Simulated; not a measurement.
Consider GdAl2Ge2, space group C2/m.

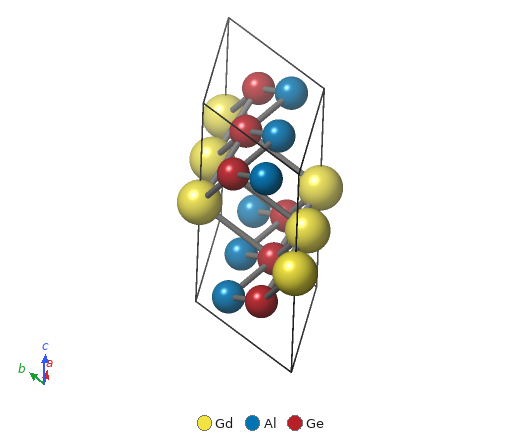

The structure (gadolinium yellow, aluminium blue, germanium red). Some periodic images of atoms are drawn too.

Symmetry: C2/m, No. 12, monoclinic system. Conventional cell: a = 7.293 Å, b = 4.268 Å, c = 6.736 Å, α = 90.00°, β = 90.22°, γ = 90.00°. Nearest to Gd lie 6 Ge at 3.01 to 3.02 Å. Nearest to Al lie 4 Ge at 2.53 to 2.56 Å. Nearest to Ge lie 4 Al at 2.53 to 2.56 Å and 3 Gd at 3.01 to 3.02 Å. Farther neighbours are not listed.

```
Gd Al Ge
1.0
     7.29324   -4.26826    0.00000
     7.29324    0.00000    0.00000
    -0.02605    0.00000    6.73636
Gd Al Ge
2 4 4
Cartesian
  -0.0130 0.0000 3.3682
  3.6336 -2.1341 3.3682
  2.3991 0.0000 5.7815
  6.0457 -2.1341 5.7815
  4.8681 0.0000 0.9549
  8.5147 -2.1341 0.9549
  2.4199 0.0000 1.6033
  6.0666 -2.1341 1.6033
  4.8473 0.0000 5.1331
  8.4939 -2.1341 5.1331
```

Level of theory: PBEsol with U = 6 eV on Gd f; plane-wave spin-polarised DFT, collinear, default PAW files, self-consistent single point. Run with cutoff 420 eV, 6×12×6 k-mesh, Fermi-Dirac occupations, smearing width 0.1 eV, search for lower states off, initial order antiferro q=(1/2,1/2,0) +-, supercell matrix ([2, 0, 0], [1, 1, 0], [0, 0, 1]), start orbitals atoms, PAW set soft 2, starting moments 7 -7 0 0 0 0 0 0 0 0 μB. Functional: PBEsol with U = 6 eV on Gd f. The cell is a computed entry of a database, at its computed volume; whether it is the phase that this substance takes at low temperature was not checked, so the results belong to this structure alone. The program's own search for lower states was off in the run that this rests on. The 4f shell is half filled, so it carries no orbital moment to first order.

Question: Predict the site moment.

By Hund's rule a half-filled 4f shell holds seven parallel spins, so Gd carries about 7 μB. Opposed moments of equal size cancel, so the cell has no net moment. Symmetry leaves 3 kinds of site among the 10 atoms, and equivalent atoms carry values of equal size. Of the site moment by atom, the largest in size is 7.10 μB, on Gd1.

Site moment by atom:

| atom | site moment (μB) |
| --- | --- |
| Gd1 | 7.10 |
| Gd2 | -7.10 |
| Al3 | 0.00 |
| Al4 | 0.00 |
| Al5 | 0.00 |
| Al6 | 0.00 |
| Ge7 | 0.00 |
| Ge8 | 0.00 |
| Ge9 | 0.00 |
| Ge10 | 0.00 |

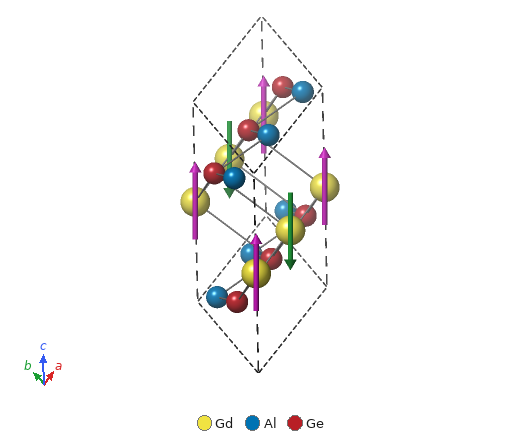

Site moment as arrows, the longest 7.10 μB. Up and down stand for the sign. Arrows give size and sign along the axis of quantisation, drawn up and down the page. The two directions have two colours.

The run (SCF, PBEsol+U, spin-polarised, GdAl2Ge2, 10 atoms, k-mesh 6×12×6, cutoff 420 eV) took 52 s on 4 threads of Arm Neoverse V2, shared host.

[Logs and program files are shortened in this print: banners, set-up blocks, solver, clock and traceback lines can be left out without a mark of their own.]

[Logs are printed without paths, hosts, clocks, repeated set-up lines and the standing remarks that a program may print on its own settings, such as how far it seeks lower states.]

[Hosts, paths, dates, database ids (printed as entryN), source tags and the programs' standing remarks are cut or masked in the printed files.]

[Where a cell is said to come from a database of computed structures, the database is the Materials Project.]
